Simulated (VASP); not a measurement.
# Mg3SbAs: accuracy against cost in the SCF solver and plane-wave cutoff, part 4 of 4

Aim: find what the SCF solver and plane-wave cutoff change for Mg3SbAs, and what they cost. The atoms are off their equilibrium sites, so that forces can be compared too. The series runs use PBE, on a cell relaxed with PBE. The cell is invented: it takes the structure of a Materials Project entry for Mg3BiSb (space group 156 there), with some of its atoms replaced by other elements, volume scaled by an estimate. It may not be a known or stable phase.

VASP 6.6.1; PBE; plane waves and PAW (Sb, As, Mg); invented cell.

Still holding for the runs below: Spin-orbit coupling is off here; with elements this heavy it splits and shifts levels by tenths of an eV or more.

So far. Step 16 (Plane-wave cutoff: ENCUT = 240): Against the run before the energy moves by -1.11 meV an atom and the pressure by +0.04 GPa, after 14 cycles in 4.8 s.

## Step 17: Plane-wave cutoff: ENCUT = 270

The input, INCAR:

```
SYSTEM = Mg3SbAs
PREC = Accurate
ENCUT = 270
EDIFF = 1E-06
NELM = 100
ISMEAR = -1
SIGMA = 0.05
LREAL = .FALSE.
ALGO = Normal
GGA = PE
NBANDS = 14
LORBIT = 11
LWAVE = .FALSE.
LCHARG = .FALSE.
KPAR = 2
ISIF = 2
```

The input, POSCAR:

```
Mg3SbAs
1.0
    4.4632346544      0.0000000000      0.0000000000
   -2.2316173272      3.8652748768      0.0000000000
    0.0000000000      0.0000000000      6.9919218561
Sb As Mg
1 1 3
Direct
    0.3354760000      0.6723880000      0.2200730000
   -0.0041690000     -0.0029660000      0.7575540000
    0.6652740000      0.3297350000      0.9972420000
    0.0000900000     -0.0051650000      0.3730790000
    0.3483210000      0.6939510000      0.6556730000
```

The input, KPOINTS:

```
Automatic mesh
0
Gamma
5 5 3
0 0 0
```

Potentials, in the order of the species: Sb, As and Mg (PBE family, release 64).

Command:

```
mpirun -np 2 vasp_std
```

The log of the run:

```text
[... set-up lines as in an earlier step ...]
 entering main loop
       N       E                     dE             d eps       ncg     rms          rms(c)
DAV:   1     0.255263532442E+02    0.25526E+02   -0.35661E+03  1064   0.517E+02
DAV:   2    -0.141333992037E+02   -0.39660E+02   -0.36172E+02  1422   0.986E+01
DAV:   3    -0.163972318078E+02   -0.22638E+01   -0.22514E+01  1370   0.247E+01
DAV:   4    -0.164195855057E+02   -0.22354E-01   -0.22350E-01  1256   0.308E+00
[...]
DAV:  12    -0.155873514467E+02   -0.64244E-05   -0.58921E-05  1424   0.372E-02    0.138E-02
DAV:  13    -0.155873464681E+02    0.49787E-05   -0.15953E-05  1322   0.260E-02    0.306E-03
DAV:  14    -0.155873467777E+02   -0.30962E-06   -0.63351E-06  1232   0.122E-02
   1 F= -.15587347E+02 E0= -.15587028E+02  d E =-.637891E-03
```

Elapsed: 5.2 s, on 2 MPI ranks of Intel Xeon 6975P-C (Granite Rapids), shared host; peak memory 0.32 GiB.

From OUTCAR (step 17):

```text
  Total        0.7911326     -0.4019197      0.3008971      0.0167556      0.3500778      0.0289139
  in kB       10.5083183     -5.3385491      3.9967039      0.2225587      4.6499523      0.3840524
  external PRESSURE =       3.0554910 kB  Pullay stress =       0.0000000 kB

 POSITION                                       TOTAL-FORCE (eV/Angst)
 -----------------------------------------------------------------------------------
     -0.00320      2.59896      1.53873         0.065829     -0.161864     -0.091902
      2.21963      3.85381      5.29676         0.092603      0.336966      0.161277
      2.23343      1.27452      6.97264         0.000440      0.082518     -0.119629
     -2.21969      3.84531      2.60854        -0.076788      0.204564      0.106643
      0.00601      2.68231      4.58441        -0.082085     -0.462183     -0.056389
 -----------------------------------------------------------------------------------
    total drift:                               -0.000189     -0.000210     -0.000320

  FREE ENERGIE OF THE ION-ELECTRON SYSTEM (eV)
  ---------------------------------------------------
  free  energy   TOTEN  =       -15.5873467777 eV

  energy  without entropy=      -15.5867088866  energy(sigma->0) =      -15.58702783

[... 1 part as in an earlier step ...]

[... 2 further parts left out ...]
[key lines of the parts left out:]
E-fermi :   4.0763
```

Against the run before the energy moves by -0.60 meV an atom and the pressure by +0.02 GPa, after 14 cycles in 5.2 s.

## Step 18: Plane-wave cutoff: ENCUT = 330

INCAR: that of step 17 with these lines changed.

```diff
@@ -2,3 +2,3 @@
 PREC = Accurate
-ENCUT = 270
+ENCUT = 330
 EDIFF = 1E-06
```

POSCAR is that of step 17.

KPOINTS is that of step 17.

Command:

```
mpirun -np 2 vasp_std
```

The log of the run:

```text
[... set-up lines as in an earlier step ...]
 entering main loop
       N       E                     dE             d eps       ncg     rms          rms(c)
DAV:   1     0.311618877582E+02    0.31162E+02   -0.41102E+03  1064   0.613E+02
DAV:   2    -0.136982070009E+02   -0.44860E+02   -0.40729E+02  1402   0.106E+02
DAV:   3    -0.163944581854E+02   -0.26963E+01   -0.26798E+01  1424   0.274E+01
DAV:   4    -0.164231059752E+02   -0.28648E-01   -0.28645E-01  1214   0.352E+00
[...]
DAV:  12    -0.155902846719E+02   -0.55518E-05   -0.59423E-05  1412   0.378E-02    0.138E-02
DAV:  13    -0.155902800427E+02    0.46292E-05   -0.14756E-05  1388   0.254E-02    0.322E-03
DAV:  14    -0.155902803151E+02   -0.27235E-06   -0.61096E-06  1184   0.120E-02
   1 F= -.15590280E+02 E0= -.15589961E+02  d E =-.638434E-03
```

Wall time 10 s (2 MPI ranks); peak memory 0.37 GiB; 16 s of CPU time.

Parts of OUTCAR (step 18):

```text
  Total        0.7982234     -0.3933319      0.3089275      0.0166854      0.3500858      0.0288651
  in kB       10.6025018     -5.2244799      4.1033677      0.2216259      4.6500585      0.3834044
  external PRESSURE =       3.1604632 kB  Pullay stress =       0.0000000 kB

 POSITION                                       TOTAL-FORCE (eV/Angst)
 -----------------------------------------------------------------------------------
     -0.00320      2.59896      1.53873         0.065807     -0.161834     -0.091527
      2.21963      3.85381      5.29676         0.092625      0.337108      0.161355
      2.23343      1.27452      6.97264         0.000437      0.082522     -0.119230
     -2.21969      3.84531      2.60854        -0.076794      0.204483      0.105885
      0.00601      2.68231      4.58441        -0.082076     -0.462279     -0.056484
 -----------------------------------------------------------------------------------
    total drift:                               -0.000045     -0.000084     -0.000076

  FREE ENERGIE OF THE ION-ELECTRON SYSTEM (eV)
  ---------------------------------------------------
  free  energy   TOTEN  =       -15.5902803151 eV

  energy  without entropy=      -15.5896418807  energy(sigma->0) =      -15.58996110

[... 1 part as in an earlier step ...]

[... 2 further parts left out ...]
[key lines of the parts left out:]
E-fermi :   4.0758
```

Against the run before the energy moves by -0.59 meV an atom and the pressure by +0.01 GPa, after 14 cycles in 10 s.

## Step 19: Plane-wave cutoff: ENCUT = 420

INCAR: that of step 18 with these lines changed.

```diff
@@ -2,3 +2,3 @@
 PREC = Accurate
-ENCUT = 330
+ENCUT = 420
 EDIFF = 1E-06
```

POSCAR is that of step 18.

KPOINTS is that of step 18.

Command:

```
mpirun -np 2 vasp_std
```

The log of the run:

```text
[... set-up lines as in an earlier step ...]
 entering main loop
       N       E                     dE             d eps       ncg     rms          rms(c)
DAV:   1     0.365172284271E+02    0.36517E+02   -0.46369E+03  1064   0.742E+02
DAV:   2    -0.131374590278E+02   -0.49655E+02   -0.45320E+02  1354   0.115E+02
DAV:   3    -0.163840703201E+02   -0.32466E+01   -0.32136E+01  1412   0.310E+01
DAV:   4    -0.164242796929E+02   -0.40209E-01   -0.40201E-01  1232   0.414E+00
[...]
DAV:  12    -0.155910976324E+02   -0.57879E-05   -0.60453E-05  1412   0.383E-02    0.135E-02
DAV:  13    -0.155910930521E+02    0.45803E-05   -0.14561E-05  1370   0.254E-02    0.334E-03
DAV:  14    -0.155910933033E+02   -0.25123E-06   -0.61479E-06  1208   0.121E-02
   1 F= -.15591093E+02 E0= -.15590774E+02  d E =-.638479E-03
```

The job ended after 13 s (2 MPI ranks; peak memory 0.43 GiB; 22 s of CPU time).

Parts of OUTCAR (step 19):

```text
  Total        0.7995747     -0.3927810      0.3096316      0.0166869      0.3502251      0.0288448
  in kB       10.6204507     -5.2171624      4.1127198      0.2216458      4.6519091      0.3831353
  external PRESSURE =       3.1720027 kB  Pullay stress =       0.0000000 kB

 POSITION                                       TOTAL-FORCE (eV/Angst)
 -----------------------------------------------------------------------------------
     -0.00320      2.59896      1.53873         0.065804     -0.161810     -0.091362
      2.21963      3.85381      5.29676         0.092660      0.337268      0.161293
      2.23343      1.27452      6.97264         0.000450      0.082437     -0.119010
     -2.21969      3.84531      2.60854        -0.076829      0.204558      0.105809
      0.00601      2.68231      4.58441        -0.082085     -0.462453     -0.056731
 -----------------------------------------------------------------------------------
    total drift:                               -0.000019      0.000004     -0.000130

  FREE ENERGIE OF THE ION-ELECTRON SYSTEM (eV)
  ---------------------------------------------------
  free  energy   TOTEN  =       -15.5910933033 eV

  energy  without entropy=      -15.5904548241  energy(sigma->0) =      -15.59077406

[... 1 part as in an earlier step ...]

[... 2 further parts left out ...]
[key lines of the parts left out:]
E-fermi :   4.0756
```

Against the run before the energy moves by -0.16 meV an atom while the pressure stays within 0.01 GPa, after 14 cycles in 13 s.

## Step 20: The plane-wave cutoff series as a table

This step: convergence of PBE results with the cutoff; plane waves and PAW; invented cell (VASP 6.6.1).

This step runs nothing: it gathers the runs above.

Differences are taken from the run with ENCUT = 420. Results of the series, by row:

```tsv
setting	status	energy less the reference (meV/atom)	pressure (GPa)	largest force difference (meV/Å)	gap (eV)	SCF cycles	wall time (s)
ENCUT = 130	converged	11.44	-0.2826	24.59	0.3744	13	3.4
ENCUT = 160	converged	7.479	0.05115	3.968	0.3807	14	3.8
ENCUT = 190	converged	3.696	0.193	10.53	0.3869	14	4.4
ENCUT = 210	converged	2.459	0.2417	4.444	0.3885	14	5.2
ENCUT = 240	converged	1.353	0.2856	1.269	0.3892	14	4.8
ENCUT = 270	converged	0.7492	0.3055	0.834	0.3892	14	5.2
ENCUT = 330	converged	0.1626	0.316	0.247	0.389	14	10
ENCUT = 420	converged	0	0.3172	0	0.389	14	13
```

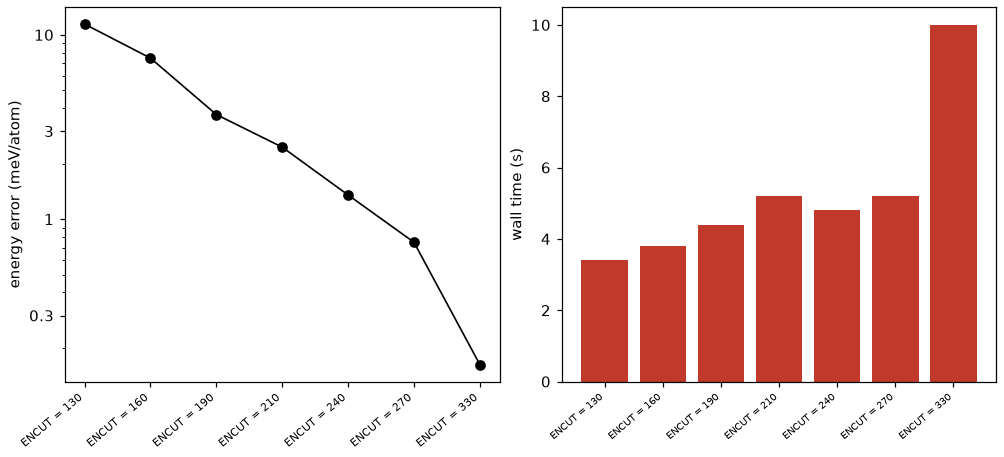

The energy error in size, against the reference run (errors under 0.01 are drawn at 0.01), and the wall time by setting.

## Step 21: Results

* fewest SCF cycles: AMIX = 0.8 (13)
* most SCF cycles among converged runs: IMIX = 1, AMIX = 0.2 (35)
* spread of the pressure over the SCF solver: 0.0139 GPa
* spread of the energy over the SCF solver: 8.3e-4 meV/atom
* plane-wave cutoff from which the energy stays within 10 meV/atom of the reference: ENCUT = 160
* plane-wave cutoff from which the energy stays within 1 meV/atom of the reference: ENCUT = 270
* plane-wave cutoff from which the pressure stays within 0.2 GPa of the reference: ENCUT = 190
* spread of the pressure over the plane-wave cutoff: 0.600 GPa
* spread of the energy over the plane-wave cutoff: 11.4 meV/atom

All SCF solvers that converged agree within 0.05 meV an atom. No setting beats the 18 s of ALGO = Normal by a fifth or more; the slowest converged run is IMIX = 1, AMIX = 0.2, at 39 s. On a shared host such times are rough. From ENCUT = 270 on, the energy stays within 1 meV an atom of the reference, at 40 % of its time. The pressure holds within 0.2 GPa from ENCUT = 190 on. These cutoffs are 0.6 to 2 times the default of the data sets, about 210 eV; at the default the run is off by +2.5 meV an atom, -0.08 GPa, 4.4 meV/Å in forces, and at 1.3 times by +0.7 meV an atom, -0.01 GPa, 0.8 meV/Å in forces. Energy differences between like cells converge faster than these totals. Differences are taken from the run with ENCUT = 420, which is itself not the exact limit.

[Lines on the potential files, build, host, timing and source positions are cut from VASP's logs without a mark.]

[Logs are printed without paths, hosts, clocks, repeated set-up lines and the standing remarks that a program may print on its own settings, such as how far it seeks lower states.]

[Hosts, paths, dates, database ids (printed as entryN), source tags and the programs' standing remarks are cut or masked in the printed files.]

[A measured line is paired with the nearest computed mode of its activity, which favours agreement.]

[In band tables of VASP the shares of atoms and orbitals are scaled to a sum of 1 inside the atoms' spheres.]
